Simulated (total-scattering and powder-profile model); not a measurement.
# When intensities mislead: texture in CaCu₄As₂

CaCu₄As₂ in the trigonal space group R3̄m, with a = 4.120 Å and c = 22.660 Å (computed by DFT). The lines were simulated for Cu Kα₁ radiation, once for crystallites that point in all directions alike and once for a sample with a preferred orientation. Lines that stand closer than their width are drawn as one, and each pattern is scaled to its own strongest.

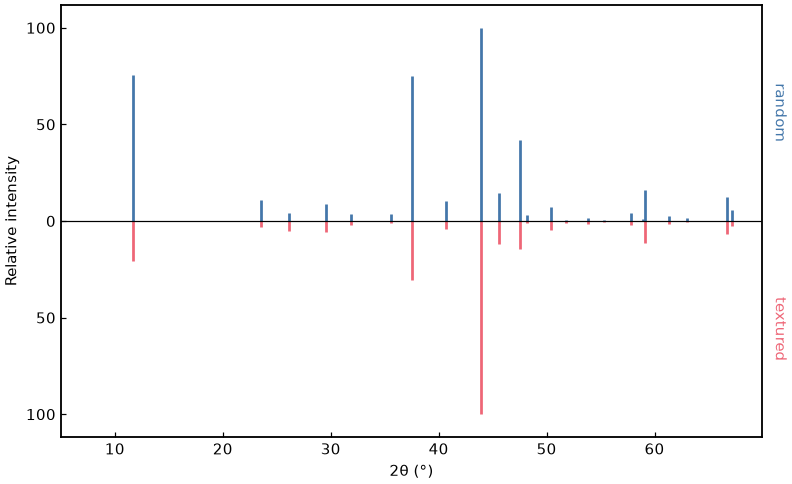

The clearest sign is the peak at 11.7°, (003): 75 % of the strongest in the random powder, 21 % in the textured one. The texture follows the March–Dollase function with parameter 0.5, under 1: crystallites lie mostly with (010) planes (on hexagonal axes) parallel to the sample's surface, as plates do, and reflections of planes near to them gain. All lines stay in place. Only the intensities mislead, for instance when they are used to find atomic positions or phase fractions. The run says nothing on whether this crystal structure is the stable one.
